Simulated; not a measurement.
# Molecular dynamics of C₈H₄O₃ (part 1 of 2)

- system: C₈H₄O₃, SMILES O=C1OC(=O)c2ccccc21
- method: RKS r2SCAN/def2-SVP

The geometry comes from this level: PBE0-D4/def2-TZVP. Figures and captions count atoms from 1; the log counts them from 0 in places.

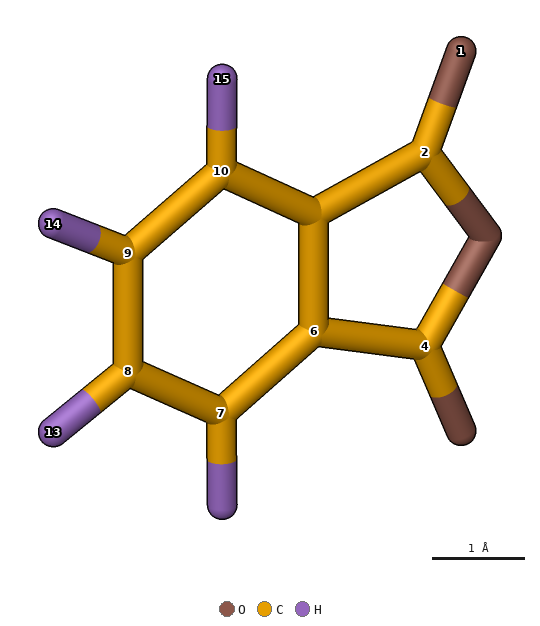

The starting structure (stick view, seen at a tilt; atoms are numbered from 1 in the order of the input). Bond lengths as drawn: C–C 1.38 to 1.48 Å, C–H 1.08 Å and C–O 1.19 to 1.38 Å.

Input
```yaml
crystal:
  periodic: [false, false, false]
  atoms:
    - {symbol: O, position_ang: [3.079297, -0.809355, -0.611566]}
    - {symbol: C, position_ang: [2.046504, -0.249129, -0.780780]}
    - {symbol: O, position_ang: [1.851676, 0.639354, -1.824515]}
    - {symbol: C, position_ang: [0.564883, 1.149102, -1.791994]}
    - {symbol: O, position_ang: [0.174338, 1.932091, -2.594209]}
    - {symbol: C, position_ang: [-0.117246, 0.537254, -0.634546]}
    - {symbol: C, position_ang: [-1.402635, 0.703146, -0.158351]}
    - {symbol: C, position_ang: [-1.753606, -0.024755, 0.971051]}
    - {symbol: C, position_ang: [-0.844963, -0.882251, 1.591207]}
    - {symbol: C, position_ang: [0.445386, -1.040865, 1.102934]}
    - {symbol: C, position_ang: [0.782778, -0.312114, -0.020275]}
    - {symbol: H, position_ang: [-2.099834, 1.371735, -0.647996]}
    - {symbol: H, position_ang: [-2.751880, 0.072763, 1.381275]}
    - {symbol: H, position_ang: [-1.155484, -1.433792, 2.470820]}
    - {symbol: H, position_ang: [1.159086, -1.703784, 1.576243]}
basis:
  gaussian: {orbitals: def2-SVP}
hamiltonian: {xc: {name: r2SCAN}}
md: {timestep: 1 fs, n_steps: 50, ensemble: nvt_nose_hoover, temperature: 300, initial_velocities: maxwell_boltzmann, seed: 404}
```

Command:
```bash
dft run in.yaml --threads 2 --pin off --events-out ev --progress --plain --max-ram 32768MiB --backend cuda --devices 0, --max-vram 18GiB
```

The program's output
```
Functional definition: r2SCAN
  name "r2SCAN"
  cite "Furness, Kaplan, Ning, Perdew & Sun, J. Phys. Chem. Lett. 11, 8208 (2020) doi:10.1021/acs.jpclett.0c02405"
  cite "Furness, Kaplan, Ning, Perdew & Sun, J. Phys. Chem. Lett. 11, 9248 (2020) doi:10.1021/acs.jpclett.0c03077"
  parent r2scan
  parameter k0 = 0.174
  parameter k1 = 0.065
  parameter a1 = 4.9479
  exchange = r2scan_x(k0 = k0, k1 = k1, a1 = a1)
  correlation = r2scan_c
1925 factors; their error is unknown
mean field evaluation 1: about -14473.2494 eV, gradient 7.2e1 eV
mean field evaluation 2: about -14453.8117 eV, gradient 1.3e2 eV
mean field evaluation 4: about -14484.1286 eV, gradient 8.9e0 eV
mean field evaluation 8: about -14484.3002 eV, gradient 2.8e-1 eV
mean field evaluation 16: about -14484.1842 eV, gradient 2.9e-3 eV
mean field -14484.18416315 eV, -532.2839502630 hartree, gradient 7.9e-6 eV, S^2 0.000000; 0 other end points of the search recorded, 0 dependent functions left out
the calculation of the forces begins
reference -14484.18417190 eV, -532.2839505848 hartree; 38, 38 occupied and 136, 136 virtual orbitals, 1925 factors
md step     0: t =     0.00 fs  T =   300.0 K  F+E_penalty+E_count = -14484.18416315 eV  E_kin = 0.504114 eV  conserved = -14483.68004915 eV  (34 SCF iters)
these checks for a lower state are left out or cut short: starts, cluster_reference, orbital_swaps, neighbouring_geometries, increment
1925 factors; their error is unknown
mean field -14484.14798138 eV, -532.2826206077 hartree, gradient 1.4e-5 eV, S^2 0.000000; 0 other end points of the search recorded, 0 dependent functions left out
the calculation of the forces begins
reference -14484.14799015 eV, -532.2826209300 hartree; 38, 38 occupied and 136, 136 virtual orbitals, 1925 factors
md step     1: t =     1.00 fs  T =   279.9 K  F+E_penalty+E_count = -14484.14798138 eV  E_kin = 0.470404 eV  conserved = -14483.67757861 eV  (35 SCF iters)
[... from here on the SCF iterations and repeated set-up lines of each step are left out, up to the last step ...]
md step     2: t =     2.00 fs  T =   222.6 K  F+E_penalty+E_count = -14484.04671667 eV  E_kin = 0.374081 eV  conserved = -14483.67264401 eV  (35 SCF iters)
md step     3: t =     3.00 fs  T =   168.5 K  F+E_penalty+E_count = -14483.95341967 eV  E_kin = 0.283213 eV  conserved = -14483.67023643 eV  (35 SCF iters)
md step     4: t =     4.00 fs  T =   140.1 K  F+E_penalty+E_count = -14483.90656364 eV  E_kin = 0.235455 eV  conserved = -14483.67117830 eV  (35 SCF iters)
md step     5: t =     5.00 fs  T =   129.9 K  F+E_penalty+E_count = -14483.89236182 eV  E_kin = 0.218335 eV  conserved = -14483.67415541 eV  (34 SCF iters)
md step     6: t =     6.00 fs  T =   113.8 K  F+E_penalty+E_count = -14483.86699506 eV  E_kin = 0.191289 eV  conserved = -14483.67591044 eV  (35 SCF iters)
md step     7: t =     7.00 fs  T =    82.1 K  F+E_penalty+E_count = -14483.81017926 eV  E_kin = 0.138032 eV  conserved = -14483.67243348 eV  (35 SCF iters)
md step     8: t =     8.00 fs  T =    65.2 K  F+E_penalty+E_count = -14483.77680148 eV  E_kin = 0.109570 eV  conserved = -14483.66759694 eV  (35 SCF iters)
md step     9: t =     9.00 fs  T =    96.6 K  F+E_penalty+E_count = -14483.83283072 eV  E_kin = 0.162382 eV  conserved = -14483.67092335 eV  (35 SCF iters)
md step    10: t =    10.00 fs  T =   151.3 K  F+E_penalty+E_count = -14483.93110493 eV  E_kin = 0.254213 eV  conserved = -14483.67756210 eV  (35 SCF iters)
md step    11: t =    11.00 fs  T =   177.8 K  F+E_penalty+E_count = -14483.97551262 eV  E_kin = 0.298762 eV  conserved = -14483.67770735 eV  (35 SCF iters)
md step    12: t =    12.00 fs  T =   169.4 K  F+E_penalty+E_count = -14483.95695991 eV  E_kin = 0.284723 eV  conserved = -14483.67352043 eV  (35 SCF iters)
md step    13: t =    13.00 fs  T =   157.4 K  F+E_penalty+E_count = -14483.93375301 eV  E_kin = 0.264501 eV  conserved = -14483.67086702 eV  (35 SCF iters)
md step    14: t =    14.00 fs  T =   165.1 K  F+E_penalty+E_count = -14483.94683872 eV  E_kin = 0.277364 eV  conserved = -14483.67144236 eV  (35 SCF iters)
md step    15: t =    15.00 fs  T =   188.1 K  F+E_penalty+E_count = -14483.98798378 eV  E_kin = 0.315997 eV  conserved = -14483.67436853 eV  (35 SCF iters)
md step    16: t =    16.00 fs  T =   201.2 K  F+E_penalty+E_count = -14484.01251861 eV  E_kin = 0.338047 eV  conserved = -14483.67733518 eV  (35 SCF iters)
md step    17: t =    17.00 fs  T =   183.0 K  F+E_penalty+E_count = -14483.97994914 eV  E_kin = 0.307435 eV  conserved = -14483.67587534 eV  (35 SCF iters)
md step    18: t =    18.00 fs  T =   150.0 K  F+E_penalty+E_count = -14483.91792087 eV  E_kin = 0.251988 eV  conserved = -14483.66974695 eV  (35 SCF iters)
md step    19: t =    19.00 fs  T =   148.0 K  F+E_penalty+E_count = -14483.91339159 eV  E_kin = 0.248727 eV  conserved = -14483.66891048 eV  (57 SCF iters)
md step    20: t =    20.00 fs  T =   182.1 K  F+E_penalty+E_count = -14483.97665554 eV  E_kin = 0.306047 eV  conserved = -14483.67536140 eV  (35 SCF iters)
md step    21: t =    21.00 fs  T =   205.3 K  F+E_penalty+E_count = -14484.01744231 eV  E_kin = 0.344918 eV  conserved = -14483.67789844 eV  (35 SCF iters)
md step    22: t =    22.00 fs  T =   193.6 K  F+E_penalty+E_count = -14483.99356874 eV  E_kin = 0.325345 eV  conserved = -14483.67426132 eV  (35 SCF iters)
md step    23: t =    23.00 fs  T =   171.8 K  F+E_penalty+E_count = -14483.95270723 eV  E_kin = 0.288687 eV  conserved = -14483.67068766 eV  (35 SCF iters)
md step    24: t =    24.00 fs  T =   169.4 K  F+E_penalty+E_count = -14483.94807379 eV  E_kin = 0.284736 eV  conserved = -14483.67061942 eV  (35 SCF iters)
md step    25: t =    25.00 fs  T =   188.2 K  F+E_penalty+E_count = -14483.98185883 eV  E_kin = 0.316296 eV  conserved = -14483.67351523 eV  (35 SCF iters)
md step    26: t =    26.00 fs  T =   203.0 K  F+E_penalty+E_count = -14484.00961418 eV  E_kin = 0.341069 eV  conserved = -14483.67725767 eV  (35 SCF iters)
md step    27: t =    27.00 fs  T =   183.9 K  F+E_penalty+E_count = -14483.97716754 eV  E_kin = 0.309046 eV  conserved = -14483.67760869 eV  (35 SCF iters)
md step    28: t =    28.00 fs  T =   133.5 K  F+E_penalty+E_count = -14483.88606612 eV  E_kin = 0.224389 eV  conserved = -14483.67182161 eV  (35 SCF iters)
md step    29: t =    29.00 fs  T =    98.2 K  F+E_penalty+E_count = -14483.82209461 eV  E_kin = 0.164947 eV  conserved = -14483.66779435 eV  (35 SCF iters)
md step    30: t =    30.00 fs  T =   106.5 K  F+E_penalty+E_count = -14483.84048387 eV  E_kin = 0.178921 eV  conserved = -14483.67267766 eV  (35 SCF iters)
md step    31: t =    31.00 fs  T =   124.5 K  F+E_penalty+E_count = -14483.87460119 eV  E_kin = 0.209225 eV  conserved = -14483.67704600 eV  (35 SCF iters)
md step    32: t =    32.00 fs  T =   116.9 K  F+E_penalty+E_count = -14483.85857046 eV  E_kin = 0.196353 eV  conserved = -14483.67449198 eV  (35 SCF iters)
md step    33: t =    33.00 fs  T =    98.6 K  F+E_penalty+E_count = -14483.82289837 eV  E_kin = 0.165617 eV  conserved = -14483.67011780 eV  (35 SCF iters)
md step    34: t =    34.00 fs  T =   104.2 K  F+E_penalty+E_count = -14483.83072508 eV  E_kin = 0.175138 eV  conserved = -14483.66897831 eV  (35 SCF iters)
md step    35: t =    35.00 fs  T =   144.7 K  F+E_penalty+E_count = -14483.90047116 eV  E_kin = 0.243133 eV  conserved = -14483.67143868 eV  (35 SCF iters)
md step    36: t =    36.00 fs  T =   198.8 K  F+E_penalty+E_count = -14483.99457938 eV  E_kin = 0.334017 eV  conserved = -14483.67567367 eV  (35 SCF iters)
md step    37: t =    37.00 fs  T =   230.7 K  F+E_penalty+E_count = -14484.04936202 eV  E_kin = 0.387601 eV  conserved = -14483.67816277 eV  (35 SCF iters)
md step    38: t =    38.00 fs  T =   223.7 K  F+E_penalty+E_count = -14484.03278585 eV  E_kin = 0.375831 eV  conserved = -14483.67474450 eV  (35 SCF iters)
md step    39: t =    39.00 fs  T =   207.3 K  F+E_penalty+E_count = -14483.99846026 eV  E_kin = 0.348267 eV  conserved = -14483.66931972 eV  (35 SCF iters)
md step    40: t =    40.00 fs  T =   219.9 K  F+E_penalty+E_count = -14484.02086187 eV  E_kin = 0.369439 eV  conserved = -14483.67190006 eV  (35 SCF iters)
md step    41: t =    41.00 fs  T =   242.9 K  F+E_penalty+E_count = -14484.06413833 eV  E_kin = 0.408172 eV  conserved = -14483.67793080 eV  (35 SCF iters)
md step    42: t =    42.00 fs  T =   230.6 K  F+E_penalty+E_count = -14484.04137245 eV  E_kin = 0.387438 eV  conserved = -14483.67744008 eV  (35 SCF iters)
md step    43: t =    43.00 fs  T =   181.8 K  F+E_penalty+E_count = -14483.95306518 eV  E_kin = 0.305568 eV  conserved = -14483.67236399 eV  (35 SCF iters)
md step    44: t =    44.00 fs  T =   135.8 K  F+E_penalty+E_count = -14483.87107307 eV  E_kin = 0.228147 eV  conserved = -14483.66886487 eV  (35 SCF iters)
md step    45: t =    45.00 fs  T =   123.0 K  F+E_penalty+E_count = -14483.84913672 eV  E_kin = 0.206667 eV  conserved = -14483.66930691 eV  (35 SCF iters)
md step    46: t =    46.00 fs  T =   140.6 K  F+E_penalty+E_count = -14483.88132119 eV  E_kin = 0.236334 eV  conserved = -14483.67276812 eV  (35 SCF iters)
md step    47: t =    47.00 fs  T =   159.4 K  F+E_penalty+E_count = -14483.91514953 eV  E_kin = 0.267799 eV  conserved = -14483.67623458 eV  (35 SCF iters)
md step    48: t =    48.00 fs  T =   153.3 K  F+E_penalty+E_count = -14483.90238127 eV  E_kin = 0.257566 eV  conserved = -14483.67487586 eV  (35 SCF iters)
md step    49: t =    49.00 fs  T =   136.9 K  F+E_penalty+E_count = -14483.86799358 eV  E_kin = 0.230079 eV  conserved = -14483.66909282 eV  (35 SCF iters)
these checks for a lower state are left out or cut short: starts, cluster_reference, orbital_swaps, neighbouring_geometries, increment
1925 factors; their error is unknown
mean field -14483.89281234 eV, -532.2732433183 hartree, gradient 1.5e-5 eV, S^2 0.000000; 0 other end points of the search recorded, 0 dependent functions left out
the calculation of the forces begins
reference -14483.89282106 eV, -532.2732436389 hartree; 38, 38 occupied and 136, 136 virtual orbitals, 1925 factors
1925 factors; their error is unknown
mean field evaluation 416: about -14483.9918 eV, gradient 3.2e-1 eV
mean field -14483.89281234 eV, -532.2732433183 hartree, gradient 1.5e-5 eV, S^2 0.000000; 1 other end points of the search recorded, 0 dependent functions left out
the calculation of the forces begins
reference -14483.89282106 eV, -532.2732436389 hartree; 38, 38 occupied and 136, 136 virtual orbitals, 1925 factors
md step    50: t =    50.00 fs  T =   152.3 K  F+E_penalty+E_count = -14483.89281234 eV  E_kin = 0.255958 eV  conserved = -14483.66917469 eV  (57 SCF iters)
```

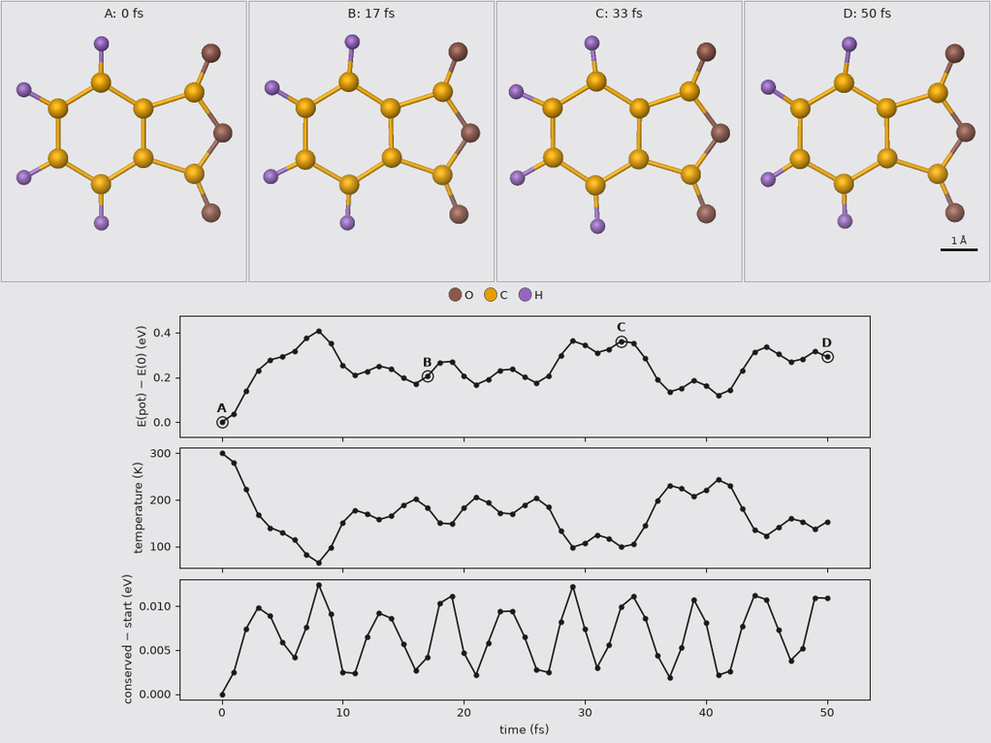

Frames of the molecular dynamics (ball-and-stick, seen on its broad side) above the curves, on which the letters mark them. The trajectory kept here has 51 frames over 50 fs. The temperature starts at 300 K, ranges from 65 to 300 K and averages 163 K over the second half. The potential energy ends 0.291 eV above its first value. The conserved quantity stays within 0.012 eV. After an unweighted best fit of the last frame on the first, the root-mean-square displacement is 0.06 Å, and H15 has moved furthest (0.12 Å).

```
Total energy: -14483.89282106 eV, -532.2732436389 hartree
Atom 0 at     3.072068    -0.836980    -0.646895 Å, force     0.184957    -0.185000     0.071667 eV/Å
Atom 1 at     2.041774    -0.247843    -0.801229 Å, force     0.529625    -0.696147     0.828205 eV/Å
Atom 2 at     1.860904     0.641547    -1.804732 Å, force     0.200599     0.821405    -0.787618 eV/Å
Atom 3 at     0.578275     1.194820    -1.771763 Å, force     0.016371    -1.470677     0.262727 eV/Å
Atom 4 at     0.188938     1.933647    -2.602798 Å, force    -0.375968     1.228028    -0.855654 eV/Å
Atom 5 at    -0.114024     0.524322    -0.661282 Å, force    -0.537813     0.275043     1.107976 eV/Å
Atom 6 at    -1.412367     0.661447    -0.165625 Å, force     1.099003    -0.623358     0.336046 eV/Å
Atom 7 at    -1.799216    -0.059473     0.971842 Å, force     2.225392     0.250635    -0.723390 eV/Å
Atom 8 at    -0.846049    -0.838531     1.641906 Å, force     0.285861    -0.910638    -0.459325 eV/Å
Atom 9 at     0.445113    -1.006184     1.122926 Å, force     0.858301    -0.625455    -0.125484 eV/Å
Atom 10 at     0.794809    -0.303674    -0.007808 Å, force    -0.331773     0.550701    -0.816235 eV/Å
Atom 11 at    -2.063830     1.336546    -0.634629 Å, force    -1.288692     0.996375    -0.848596 eV/Å
Atom 12 at    -2.788077     0.039571     1.292750 Å, force    -1.785664     0.033971     0.864960 eV/Å
Atom 13 at    -1.091034    -1.489766     2.469654 Å, force    -0.449268     0.050912     0.542145 eV/Å
Atom 14 at     1.222020    -1.730654     1.443180 Å, force    -0.630931     0.304203     0.602578 eV/Å
Dipole moment:    -0.832954    -0.236758     0.751138 e Å
```

Trajectory as extended XYZ (Å, eV, eV/Å), 14 of the 51 frames kept, from step=0 to step=50
```
15
Properties=species:S:1:pos:R:3:forces:R:3 step=0 time_fs=0.0 energy=-14484.18416 temperature=300.0
O     3.0793   -0.8094   -0.6116    0.6799  -0.4042   0.1570
C     2.0465   -0.2491   -0.7808   -0.2232   0.0887   0.0059
O     1.8517    0.6394   -1.8245    0.2075   0.0718  -0.2047
C     0.5649    1.1491   -1.7920    0.0338  -0.1540   0.1815
O     0.1743    1.9321   -2.5942   -0.3119   0.5318  -0.5200
C    -0.1172    0.5373   -0.6345    0.0092   0.2164  -0.2848
C    -1.4026    0.7031   -0.1584   -0.1677   0.1525  -0.1071
C    -1.7536   -0.0248    0.9711   -0.1975  -0.0055   0.1132
C    -0.8450   -0.8823    1.5912   -0.0999  -0.0977   0.1797
C     0.4454   -1.0409    1.1029    0.1589  -0.1556   0.1158
C     0.7828   -0.3121   -0.0203    0.3397  -0.0955  -0.0593
H    -2.0998    1.3717   -0.6480   -0.2361   0.2330  -0.1743
H    -2.7519    0.0728    1.3813   -0.3371   0.0313   0.1407
H    -1.1555   -1.4338    2.4708   -0.1074  -0.1854   0.2976
H     1.1591   -1.7038    1.5762    0.2519  -0.2275   0.1588
```

Time and hardware: the run behind this (15 atoms in its input) took 88 s (wall time) on one NVIDIA H100 GPU, with 2 threads of AMD EPYC 7R13. The host and GPU were shared with other jobs. The program was a development build.
